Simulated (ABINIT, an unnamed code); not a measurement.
# Ca2Sn (Fm-3m): Bethe-Salpeter spectra with ABINIT, part 2 of 3

Aim: the absorption spectrum of Ca2Sn (Fm-3m) with electron-hole interaction, and what each part of the kernel does.

ABINIT 10.8.3.22 (patched build) and the unnamed code; PBEsol and many-body steps on it, plane waves. Known limits of the many-body steps: not at the basis limit; exchange with frozen shells missing; mesh may overstate the screening; no spin-orbit coupling; coarse k mesh; bindings not settled in the k mesh.

So far. Step 5 (Excitons): The lowest state lies at 1.105 eV, 0.061 eV under the direct gap. Step 6 (Triplet (no exchange term)): The lowest triplet lies at 1.062 eV; without spin-orbit coupling triplets are dark, so no spectrum is read.

### Step 7. Beyond Tamm-Dancoff

Level of this step: Bethe-Salpeter equation on PBEsol with a scissors shift, plane waves, norm-conserving pseudopotentials (ABINIT).

File run.abi:

```
acell 3*1.0 Angstrom
rprim 
  0.000000000000 3.780530860000 3.780530860000
  3.780530860000 0.000000000000 3.780530860000
  3.780530860000 3.780530860000 0.000000000000
ntypat 2
znucl 20 50
natom 3
typat 1 1 2
xred 
  0.750000000000 0.750000000000 0.750000000000
  0.250000000000 0.250000000000 0.250000000000
  0.000000000000 0.000000000000 0.000000000000
pp_dirpath "pseudos"
pseudos "Ca.upf, Sn.upf"
ecut 32
ngkpt 2 2 2
nshiftk 1
shiftk 0 0 0
kptopt 1
chksymbreak 0
istwfk *1
occopt 1
irdwfk 1
optdriver 99
bs_calctype 1
mbpt_sciss 0.471 eV
bs_loband 15
nband 25
bs_exchange_term 1
bs_coulomb_term 11
bs_coupling 1
bs_algorithm 1
bs_freq_mesh 0 5 0.05 eV
zcut 0.15 eV
ecuteps 3.6
ecutwfn 16
inclvkb 2
irdscr 1
indata_prefix "in"
outdata_prefix "out"
tmpdata_prefix "tmp"
```

Started as:

```sh
$ abinit run.abi > log
```

Numbers of over 12 decimals in the logs are rounded to 6 here.

The program printed:

```text
.Version 10.8.3.22 of ABINIT. v10.8.2 released Aug 2026.

 Symmetries : space group Fm -3 m (#225); Bravais cF (face-center cubic)
[... echo of the input left out ...]
== DATASET  1 ==================================================================
-   mpi_nproc: 1, omp_nthreads: -1 (-1 if OMP is not activated)

--- !DatasetInfo
iteration_state: {dtset: 1, }
dimensions: {natom: 3, nkpt: 3, mband: 25, nsppol: 1, nspinor: 1, nspden: 1, mpw: 2252, }
cutoff_energies: {ecut:  16.0, pawecutdg:  -1.0, }
electrons: {nelect:   3.40000000E+01, charge:   0.00000000E+00, occopt:   1.00000000E+00, tsmear:   1.00000000E-02, }

 Exciton: Calculation of dielectric properties by solving the Bethe-Salpeter equation
 in frequency domain and reciprocal space on a transitions basis set.
 Based on a program developed by L. Reining, V. Olevano, F. Sottile,
 S. Albrecht, and G. Onida. Incorporated in ABINIT by M. Giantomassi.

.Using double precision arithmetic ; gwpc =  8

[... cell and pseudopotentials left out ...]
--------------------------------------------------------------------------------

 ==== K-mesh for the wavefunctions ====
 Number of points in the irreducible wedge :     3
[... list of points left out ...]
 Together with 48 symmetry operations and time-reversal symmetry
 yields     8 points in the full Brillouin Zone.

 ==== Q-mesh for the screening function ====
 Number of points in the irreducible wedge :     3
[... list of points left out ...]
 Together with 48 symmetry operations and time-reversal symmetry
 yields     8 points in the full Brillouin Zone.

 vcoul_init : cutoff-mode = AUXILIARY_FUNCTION
 q-points for optical limit:   1
     1)      0.000010    0.000020    0.000030
 setmesh: FFT mesh size selected  =    27x   27x   27
[...]
q = (  1.312929  0.000000  0.000000) [r.l.u.]
 q = (  0.000000  1.312929  0.000000) [r.l.u.]
 q = (  0.000000  0.000000  1.312929) [r.l.u.]
 q = (  0.000000  1.137030  1.137030) [r.l.u.]
 q = (  1.137030  0.000000  1.137030) [r.l.u.]
 q = (  1.137030  1.137030  0.000000) [r.l.u.]
 Number of electrons calculated from density =   33.9075; Expected =   34.0000
 average of density, n =  0.046495
 r_s =    1.7252
 omega_plasma =   20.7999 [eV]

. Writing resonant excitonic Hamiltonian on file out_BSR; file size=   0.00 [Gb].
. Writing coupling excitonic Hamiltonian on file out_BSC; file size=   0.00 [Gb].
. Direct diagonalization of the full excitonic Hamiltonian, Matrix size= 384
. Using LAPACK sequential version to solve FHv = ev with H positive definite.
 First excitonic eigenvalue:    1.11 [eV].
 Last  excitonic eigenvalue:    7.23 [eV].

 GW  direct gap       1.17  0.00 [eV]
 EXC direct gap       1.11  0.00 [eV]
 EXC binding energy   0.06  0.00 [eV]

 Excitonic eigenvalues up to the GW energy gap [eV]
193 (  1.11  0.00)
194 (  1.13  0.00)
195 (  1.13  0.00)

 Macroscopic dielectric function:
 omega [eV] <KS_RPA_nlf>  <GW_RPA_nlf>  <BSE>
   0.0000  56.6343   0.0000  39.8684   0.0000  36.3541   0.0000
   0.0500  56.7782   1.0383  39.9092   0.2600  36.3923   0.2433
   0.1000  57.2150   2.1294  40.0325   0.5247  36.5077   0.4909
[...]
0.4000  67.3000  15.0842  42.7239   2.5446  39.0254   2.3733
   0.4500  70.3166  20.4403  43.5743   3.0365  39.8199   2.8292

 Writing KS-RPA macroscopic dielectric function without local fields to file: out_RPA_NLF_MDF
 Writing GW-RPA macroscopic dielectric function without local fields to file: out_GW_NLF_MDF
 Writing EXC Macroscopic dielectric function to file: out_EXC_MDF

== END DATASET(S) ==============================================================
================================================================================

 -outvars: echo values of variables after computation  --------
           etotal      0.0000000000E+00
            nband          25
             nkpt           3
          spgroup         225
 [... the other variables as echoed above ...]

 Calculation completed.
```

This step gave:

```yaml
direct_gap_of_the_transition_levels: 1.166 eV
transitions_in_the_window: 192
lowest_state: 1.11 eV
binding_of_the_lowest_state_below_the_direct_gap: 0.05595 eV
coulomb_term_of_one_mesh_cell: 0.09274 eV
```

The binding is 0.60 times the screened Coulomb term of one mesh cell (0.09 eV), so it is not shown settled.

The lowest state lies at 1.110 eV, 0.056 eV under the direct gap.

The ε₂ has structure finer than the step of the table below, so its rows give means over 0.25 eV, whole bins alone (the curve runs from 0 to 5 eV). Peaks (eV: height): BSE 1.200: 72.2, 2.050: 69.8; no electron-hole interaction 1.150: 76.9, 2.050: 60.9, 2.800: 64.3; Kohn-Sham, no shift 0.700: 77.0, 1.600: 60.7, 2.300: 65.5.

Mean over the three Cartesian directions of q; broadening 0.15 eV; transition window only. Limits: finite bands, cutoff and mesh; exchange with frozen shells missing; no spin-orbit coupling; coarse k mesh; exciton not shown settled in the k mesh. Table of ε₂ by photon energy; means over each step:

```tsv
photon energy (eV)	BSE	no electron-hole interaction	Kohn-Sham, no shift
0.25	1.34	1.44	6.98
0.50	3.49	3.76	32.2
0.75	9.17	10.00	60.2
1.00	35.5	39.2	20.8
1.25	55.7	57.0	17.4
1.50	19.9	19.3	45.5
1.75	22.2	19.2	49.9
2.00	57.9	49.2	35.2
2.25	47.8	48.4	53.8
2.50	25.2	35.0	33.5
2.75	24.4	55.4	12.2
3.00	15.2	29.7	5.73
3.25	9.53	11.0	5.58
3.50	4.48	5.55	10.8
3.75	5.26	6.03	8.23
4.00	10.5	11.1	7.49
4.25	6.97	8.16	5.94
4.50	5.91	7.23	4.66
4.75	6.26	5.82	3.97
```

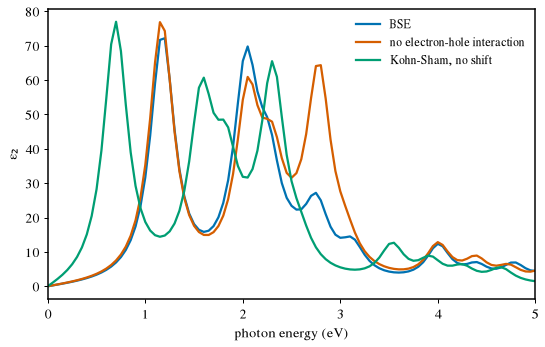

ε₂, plotted against photon energy.

### Step 8. RPA with local fields (no direct term)

Edit run.abi of step 7 so:

```diff
@@ -28,8 +28,8 @@
 bs_loband 15
-nband 25
+nband 31
 bs_exchange_term 1
-bs_coulomb_term 11
-bs_coupling 1
-bs_algorithm 1
-bs_freq_mesh 0 5 0.05 eV
+bs_coulomb_term 0
+bs_coupling 0
+bs_algorithm 2
+bs_freq_mesh 0 7 0.05 eV
 zcut 0.15 eV
@@ -39,2 +39,4 @@
 irdscr 1
+bs_haydock_niter 300
+bs_haydock_tol -0.02 0
 indata_prefix "in"
```

Started as:

```sh
$ abinit run.abi > log
```

The program printed:

```text
.Version 10.8.3.22 of ABINIT. v10.8.2 released Aug 2026.

 Symmetries : space group Fm -3 m (#225); Bravais cF (face-center cubic)
[... echo of the input left out ...]
== DATASET  1 ==================================================================
-   mpi_nproc: 1, omp_nthreads: -1 (-1 if OMP is not activated)

--- !DatasetInfo
iteration_state: {dtset: 1, }
dimensions: {natom: 3, nkpt: 3, mband: 31, nsppol: 1, nspinor: 1, nspden: 1, mpw: 2252, }
cutoff_energies: {ecut:  16.0, pawecutdg:  -1.0, }
[...]
0.0500  57.6704   1.0387  40.7368   0.2603  35.4851   0.1906
   0.1000  58.1073   2.1302  40.8602   0.5253  35.5760   0.3843
[...]
0.4000  68.1961  15.0873  43.5546   2.5470  37.5439   1.8206
   0.4500  71.2139  20.4437  44.4059   3.0392  38.1587   2.1563

== END DATASET(S) ==============================================================
================================================================================

 -outvars: echo values of variables after computation  --------
           etotal      0.0000000000E+00
            nband          31
             nkpt           3
          spgroup         225
 [... the other variables as echoed above ...]

 Calculation completed.
```

Numbers from this step:

* direct gap of the transition levels: 1.166 eV
* transitions in the window: 336

### Step 9. Dielectric constant by perturbation theory

This step: unnamed code; DFT, PBEsol, linear response to an electric field, plane waves, PAW.

ε∞ sets how strongly the crystal screens. Perturbation theory gives it with local fields and without a sum over empty bands.

File input.yaml:

```yaml
crystal:
  lattice:
    - [0.0, 3.78053086, 3.78053086]
    - [3.78053086, 0.0, 3.78053086]
    - [3.78053086, 3.78053086, 0.0]
  atoms:
    - { symbol: Ca, position: [0.75, 0.75, 0.75] }
    - { symbol: Ca, position: [0.25, 0.25, 0.25] }
    - { symbol: Sn, position: [0.0, 0.0, 0.0] }
kpoints:
  mp_grid: { grid: [6, 6, 6] }
hamiltonian:
  xc: pbesol
scf:
  occupations: { method: fixed }
dielectric: {}
```

Started as:

```sh
$ dft run input.yaml --threads 1 --pin off --max-ram 1382MiB --backend cpu --events-out ev --progress --plain --runs-dir out
```

The program printed:

```text
Engine: dft, aarch64-unknown-linux-gnu
Pseudopotentials: kind: paw
Pseudopotential: Ca, paw, valence charge 10, recommended cutoff 420 eV (normal), Ca.paw
Pseudopotential: Sn, paw, valence charge 14, recommended cutoff 420 eV (normal), Sn.paw
Functional definition: PBEsol
  exchange = pbesol_x
  correlation = pbesol_c
Crystal: 3 atoms, lattice volume = 108.066 Å³
[...]
site 1:
         1.77086   -0.00000    0.00000
        -0.00000    1.77086    0.00000
        -0.00000    0.00000    1.77086
    site 2:
        -3.54171    0.00000    0.00000
         0.00000   -3.54171   -0.00000
         0.00000   -0.00000   -3.54171
  Z* charge neutrality: 3.886e-4 e pre-enforcement
  solved inside a basis spanned on kpoints, on 8×8×8 k-points, its susceptibility summed on 10×10×10: ε∞ is read to err by 3.8e-2, Z* by 1.5e-2 e (field_mesh: kpoints solves on kpoints); Z* is corrected for what the basis lacks
[key lines of the parts left out:]
SCF converged after 8 iterations
Free energy (F): -9539.140096 eV
Fermi energy:    5.447910 eV
```

Wall time 72 s (1 thread); peak memory 0.63 GiB.

The field response gives a mean ε∞ of 12.37, which the model screening below takes as its input.

### Step 10. Model screening

This step: ABINIT 10.8.3.22 (patched build); Bethe-Salpeter equation on PBEsol with a scissors shift, plane waves, norm-conserving pseudopotentials.

Edit run.abi of step 8 so:

```diff
@@ -30,3 +30,3 @@
 bs_exchange_term 1
-bs_coulomb_term 0
+bs_coulomb_term 21
 bs_coupling 0
@@ -38,3 +38,4 @@
 inclvkb 2
-irdscr 1
+mdf_epsinf 12.37
+irdden 1
 bs_haydock_niter 300
```

Started as:

```sh
$ abinit run.abi > log
```

The program printed:

```text
.Version 10.8.3.22 of ABINIT. v10.8.2 released Aug 2026.

 Symmetries : space group Fm -3 m (#225); Bravais cF (face-center cubic)
[... echo of the input left out ...]
== DATASET  1 ==================================================================
-   mpi_nproc: 1, omp_nthreads: -1 (-1 if OMP is not activated)

--- !DatasetInfo
iteration_state: {dtset: 1, }
dimensions: {natom: 3, nkpt: 3, mband: 31, nsppol: 1, nspinor: 1, nspden: 1, mpw: 2252, }
cutoff_energies: {ecut:  16.0, pawecutdg:  -1.0, }
[...]
0.0500  57.6704   1.0387  40.7368   0.2603  45.2910   0.4189
   0.1000  58.1073   2.1302  40.8602   0.5253  45.4840   0.8489
[...]
0.4000  68.1961  15.0873  43.5546   2.5470  49.8418   4.5313
   0.4500  71.2139  20.4437  44.4059   3.0392  51.2705   5.5834

== END DATASET(S) ==============================================================
================================================================================

 -outvars: echo values of variables after computation  --------
           etotal      0.0000000000E+00
            nband          31
             nkpt           3
          spgroup         225
 [... the other variables as echoed above ...]

 Calculation completed.
```

Numbers from this step:

* direct gap of the transition levels: 1.166 eV
* transitions in the window: 336
* Coulomb term of one mesh cell: 0.3469 eV

### Step 11. Empty states on the mesh, 4×4×4 mesh, 32 bands

This step: DFT, PBEsol, plane waves, norm-conserving pseudopotentials.

File run.abi:

```
acell 3*1.0 Angstrom
rprim 
  0.000000000000 3.780530860000 3.780530860000
  3.780530860000 0.000000000000 3.780530860000
  3.780530860000 3.780530860000 0.000000000000
ntypat 2
znucl 20 50
natom 3
typat 1 1 2
xred 
  0.750000000000 0.750000000000 0.750000000000
  0.250000000000 0.250000000000 0.250000000000
  0.000000000000 0.000000000000 0.000000000000
pp_dirpath "pseudos"
pseudos "Ca.upf, Sn.upf"
ecut 32
ngkpt 4 4 4
nshiftk 1
shiftk 0.11 0.21 0.31
kptopt 3
chksymbreak 0
iscf -2
irdden 1
istwfk *1
nband 32
nbdbuf 4
tolwfr 1e-09
nstep 60
prtvol 0
indata_prefix "in"
outdata_prefix "out"
tmpdata_prefix "tmp"
```

Started as:

```sh
$ abinit run.abi > log
```

The program printed:

```text
.Version 10.8.3.22 of ABINIT. v10.8.2 released Aug 2026.

 Symmetries : space group Fm -3 m (#225); Bravais cF (face-center cubic)
[... echo of the input left out ...]
== DATASET  1 ==================================================================
-   mpi_nproc: 1, omp_nthreads: -1 (-1 if OMP is not activated)

--- !DatasetInfo
iteration_state: {dtset: 1, }
dimensions: {natom: 3, nkpt: 64, mband: 32, nsppol: 1, nspinor: 1, nspden: 1, mpw: 6329, }
cutoff_energies: {ecut:  32.0, pawecutdg:  -1.0, }
[...]
0.11922    0.19265    0.19605    0.19633    0.28302    0.28637    0.28654    0.30416
   0.30578    0.30639    0.32633    0.33086    0.33224    0.33419    0.33752    0.44567
 prteigrs : prtvol=0 or 1, do not print more k-points.

== END DATASET(S) ==============================================================
================================================================================

 -outvars: echo values of variables after computation  --------
            nband          32
             nkpt          64
          spgroup         225
 [... the other variables as echoed above ...]

 Calculation completed.
```

This step gave:

| Item | Value |
| --- | --- |
| gap | 0.7031 eV |
| k of the valence top | -0.4725, 0.0525, 0.0775 |
| k of the conduction bottom | 0.0275, -0.4475, -0.4225 |
| least direct gap | 0.7807 eV |
| k points computed | 64 |
| lowest point of the top converged band, above the valence top | 5.497 eV |

On this mesh the gap is 0.703 eV.

### Step 12. Denser, shifted k mesh (4×4×4)

This step: Bethe-Salpeter equation on PBEsol with a scissors shift, plane waves, norm-conserving pseudopotentials.

Edit run.abi of step 11 so:

```diff
@@ -21,10 +21,23 @@
 chksymbreak 0
-iscf -2
+istwfk *1
+occopt 1
+irdwfk 1
+optdriver 99
+bs_calctype 1
+mbpt_sciss 0.471 eV
+bs_loband 15
+nband 28
+bs_exchange_term 1
+bs_coulomb_term 21
+bs_coupling 0
+bs_algorithm 2
+bs_freq_mesh 0 7 0.05 eV
+zcut 0.15 eV
+ecuteps 3
+ecutwfn 16
+inclvkb 2
+mdf_epsinf 12.37
 irdden 1
-istwfk *1
-nband 32
-nbdbuf 4
-tolwfr 1e-09
-nstep 60
-prtvol 0
+bs_haydock_niter 300
+bs_haydock_tol -0.02 0
 indata_prefix "in"
```

Started as:

```sh
$ abinit run.abi > log
```

The program printed:

```text
.Version 10.8.3.22 of ABINIT. v10.8.2 released Aug 2026.

 Symmetries : space group Fm -3 m (#225); Bravais cF (face-center cubic)
[... echo of the input left out ...]
== DATASET  1 ==================================================================
-   mpi_nproc: 1, omp_nthreads: -1 (-1 if OMP is not activated)

--- !DatasetInfo
iteration_state: {dtset: 1, }
dimensions: {natom: 3, nkpt: 64, mband: 28, nsppol: 1, nspinor: 1, nspden: 1, mpw: 2243, }
cutoff_energies: {ecut:  16.0, pawecutdg:  -1.0, }
[...]
0.0500  15.2960   0.0959  12.3530   0.0358  12.7572   0.0456
   0.1000  15.3402   0.1943  12.3704   0.0719  12.7791   0.0919
[...]
0.4000  16.3250   1.0517  12.7359   0.3204  13.2481   0.4266
   0.4500  16.6405   1.3091  12.8464   0.3725  13.3927   0.5026

== END DATASET(S) ==============================================================
================================================================================

 -outvars: echo values of variables after computation  --------
           etotal      0.0000000000E+00
            nband          28
             nkpt          64
          spgroup         225
 [... the other variables as echoed above ...]

 Calculation completed.
```

Numbers from this step:

```yaml
direct_gap_of_the_transition_levels: 1.251 eV
transitions_in_the_window: 2112
coulomb_term_of_one_mesh_cell: 0.1735 eV
```

The ε₂ has structure finer than the step of the table below, so its rows give means over 0.5 eV, whole bins alone (the curve runs from 0 to 6.95 eV). Peaks (eV: height): BSE 1.95: 11.3, 2.75: 14.8, 4.25: 10.6; no electron-hole interaction 2.10: 12.9, 2.90: 17.0, 4.35: 10.3; Kohn-Sham, no shift 1.65: 12.8, 2.45: 17.0, 3.85: 10.3.

Mean over the three Cartesian directions of q; broadening 0.15 eV; transition window only. Limits: finite bands, cutoff and mesh; exchange with frozen shells missing; no spin-orbit coupling; exciton not shown settled in the k mesh. The ε₂ by photon energy; means over each step:

```tsv
photon energy (eV)	BSE	no electron-hole interaction	Kohn-Sham, no shift
0.5	0.636	0.448	2.11
1.0	4.33	2.60	7.53
1.5	8.68	7.89	11.9
2.0	10.6	12.0	12.2
2.5	12.0	12.4	15.9
3.0	14.1	16.0	11.8
3.5	8.93	11.4	7.45
4.0	9.03	7.62	8.76
4.5	8.73	8.56	4.94
5.0	6.13	4.81	4.12
5.5	5.79	4.16	3.99
6.0	3.92	3.96	2.20
6.5	1.47	2.08	0.909
```

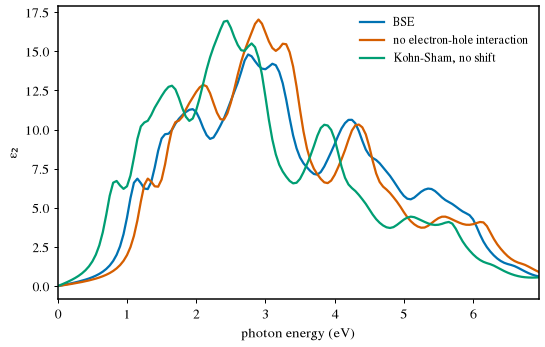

ε₂, plotted against photon energy.

### Step 13. Empty states on the mesh, 4×4×4 mesh, 32 bands

This step: DFT, PBEsol, plane waves, norm-conserving pseudopotentials.

Edit run.abi of step 12 so:

```diff
@@ -21,23 +21,10 @@
 chksymbreak 0
+iscf -2
+irdden 1
 istwfk *1
-occopt 1
-irdwfk 1
-optdriver 99
-bs_calctype 1
-mbpt_sciss 0.471 eV
-bs_loband 15
-nband 28
-bs_exchange_term 1
-bs_coulomb_term 21
-bs_coupling 0
-bs_algorithm 2
-bs_freq_mesh 0 7 0.05 eV
-zcut 0.15 eV
-ecuteps 3
-ecutwfn 16
-inclvkb 2
-mdf_epsinf 12.37
-irdden 1
-bs_haydock_niter 300
-bs_haydock_tol -0.02 0
+nband 32
+nbdbuf 4
+tolwfr 1e-09
+nstep 60
+prtvol 0
 indata_prefix "in"
```

Started as:

```sh
$ abinit run.abi > log
```

The program printed:

```text
.Version 10.8.3.22 of ABINIT. v10.8.2 released Aug 2026.

 Symmetries : space group Fm -3 m (#225); Bravais cF (face-center cubic)
[... echo of the input left out ...]
== DATASET  1 ==================================================================
-   mpi_nproc: 1, omp_nthreads: -1 (-1 if OMP is not activated)

--- !DatasetInfo
iteration_state: {dtset: 1, }
dimensions: {natom: 3, nkpt: 64, mband: 32, nsppol: 1, nspinor: 1, nspden: 1, mpw: 6329, }
cutoff_energies: {ecut:  32.0, pawecutdg:  -1.0, }
[...]
0.11922    0.19265    0.19605    0.19633    0.28302    0.28637    0.28654    0.30416
   0.30578    0.30639    0.32633    0.33086    0.33224    0.33419    0.33752    0.44567
 prteigrs : prtvol=0 or 1, do not print more k-points.

== END DATASET(S) ==============================================================
================================================================================

 -outvars: echo values of variables after computation  --------
            nband          32
             nkpt          64
          spgroup         225
 [... the other variables as echoed above ...]

 Calculation completed.
```

Numbers from this step:

```yaml
gap: 0.7031 eV
k_of_the_valence_top: -0.4725, 0.0525, 0.0775
k_of_the_conduction_bottom: 0.0275, -0.4475, -0.4225
least_direct_gap: 0.7807 eV
k_points_computed: 64
lowest_point_of_the_top_converged_band_above_the_valence_top: 5.497 eV
```

On this mesh the gap is 0.703 eV.

(Continued in part 3 of 3.)

[Paths, hosts, dates, memory and timing lines, banners, echoed tables and standing remarks are left out of the program output.]

[Logs are printed without paths, hosts, clocks, repeated set-up lines and the standing remarks that a program may print on its own settings, such as how far it seeks lower states.]

[Runs of the session that timed out or met a known fault of the program may be left out.]

[Hosts, paths, dates, database ids (printed as entryN), source tags and the programs' standing remarks are cut or masked in the printed files.]

[G0W0 gaps are taken among the corrected bands and points alone; a level outside them can change the order at an edge.]

[Where the unnamed code stands beside ABINIT at settings called matched, ABINIT's density can come from a denser mesh and the files from another edition; pairs whose starting gaps differed by over 0.03 eV were left out, so agreement reads better than it is.]
